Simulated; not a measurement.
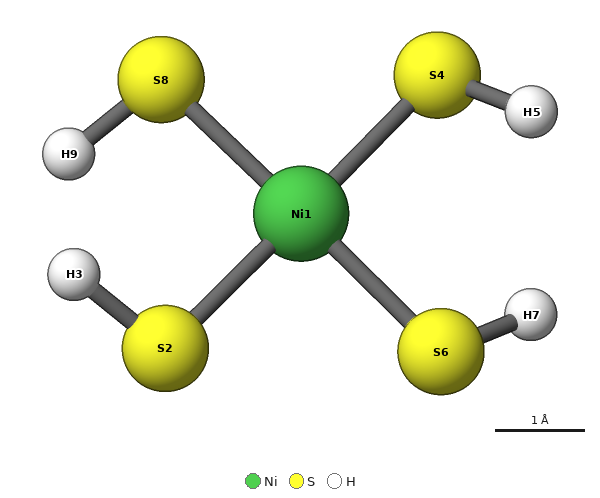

Figure 1. The structure (ball-and-stick view, seen at a tilt; atoms are numbered from 1 in the order of the input). Sticks mark near contacts.

NiH$_{4}$S$_{4}$ (charge −2): single-point calculation

System: NiH$_{4}$S$_{4}$, charge −2.
Method: UKS r2SCAN-D4/def2-TZVPD.

The geometry comes from this level: PBE0-D4/def2-SVPD.

**Input**
```yaml
crystal:
  periodic: [false, false, false]
  atoms:
    - {symbol: Ni, position_ang: [-0.000154, 0.000089, -0.000083]}
    - {symbol: S, position_ang: [1.053303, -1.062736, -1.714925]}
    - {symbol: H, position_ang: [2.234288, -1.346221, -1.115621]}
    - {symbol: S, position_ang: [-0.976863, 1.145493, 1.707230]}
    - {symbol: H, position_ang: [-1.413034, 2.234208, 1.029927]}
    - {symbol: S, position_ang: [-1.299002, 0.969090, -1.598156]}
    - {symbol: H, position_ang: [-2.380264, 1.289803, -0.848228]}
    - {symbol: S, position_ang: [1.222777, -1.051415, 1.605886]}
    - {symbol: H, position_ang: [1.558960, -2.178299, 0.933959]}
basis:
  gaussian: {orbitals: def2-TZVPD, initial_orbitals: start.molden}
total_charge: -2
magnetization: {spin_polarized: true, initial_magnetization: 0}
hamiltonian: {xc: r2scan, dispersion: d4}
scf: {omitted_lower_state_checks: [starts]}
output: {orbitals: {seedname: orbitals}}
```

Hardware: 4 threads of Intel Xeon, 63 GiB of memory available, shared host.

Command:
```bash
dft run in.yaml --threads 4 --pin off --events-out ev --progress --plain --max-ram 8704MiB
```

**Output**
```
Functional definition: r2SCAN
  name "r2SCAN"
  cite "Furness, Kaplan, Ning, Perdew & Sun, J. Phys. Chem. Lett. 11, 8208 (2020) doi:10.1021/acs.jpclett.0c02405"
  cite "Furness, Kaplan, Ning, Perdew & Sun, J. Phys. Chem. Lett. 11, 9248 (2020) doi:10.1021/acs.jpclett.0c03077"
  parent r2scan
  parameter k0 = 0.174
  parameter k1 = 0.065
  parameter a1 = 4.9479
  exchange = r2scan_x(k0 = k0, k1 = k1, a1 = a1)
  correlation = r2scan_c
these checks for a lower state are left out or cut short: starts
1838 factors; their error is unknown
mean field evaluation 1: about -84452.7656 eV, gradient 8.4e0 eV
mean field evaluation 2: about -84452.9075 eV, gradient 3.4e-1 eV
mean field evaluation 4: about -84452.8747 eV, gradient 1.9e-1 eV
mean field evaluation 8: about -84452.8761 eV, gradient 7.0e-3 eV
mean field evaluation 16: about -84452.8761 eV, gradient 1.3e-5 eV
mean field -84452.87612854 eV, -3103.5859535085 hartree, gradient 5.1e-6 eV, S^2 0.074163; 0 other end points of the search recorded, 0 dependent functions left out
reference -84452.87619041 eV, -3103.5859557822 hartree; 49, 49 occupied and 219, 219 virtual orbitals, 1838 factors
Total energy: -84452.97757647 eV, -3103.5896816509 hartree
Checks for a lower state left out: starts
```

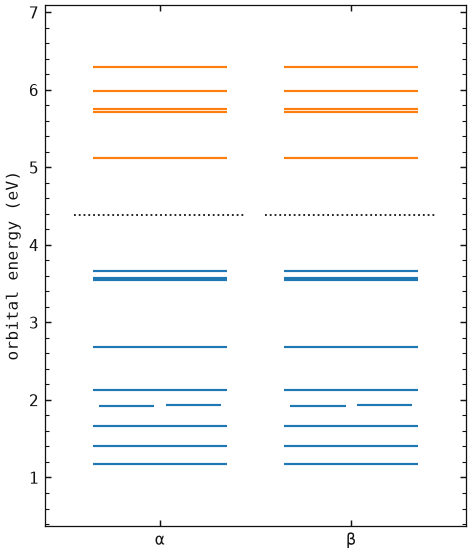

Figure 2. Orbital energies near the frontier for α and β spins; the dotted line parts filled from empty levels, and levels within 0.02 eV of each other stand side by side. α: highest filled 3.67 eV, lowest empty 5.12 eV, 1.45 eV apart; β: highest filled 3.67 eV, lowest empty 5.12 eV, 1.45 eV apart.

**Results in brief**

- outcome: converged
- total energy: −84452.9776 eV
- mean-field energy: −84452.8762 eV
- dispersion energy: −0.1014 eV
- ⟨S²⟩: 0.074
- SCF solution under orbital rotations: stable
- HOMO: 3.67 eV
- LUMO: 5.12 eV
- wall time: 36 s (CPU time 2.2 min)
- peak memory: 1.3 GiB

A multiply charged ion in the gas phase: its levels are not those in solution or in a crystal. The highest filled orbital lies above zero: either the extra electron isn't bound at this level, or the self-interaction error of the functional lifts the level.
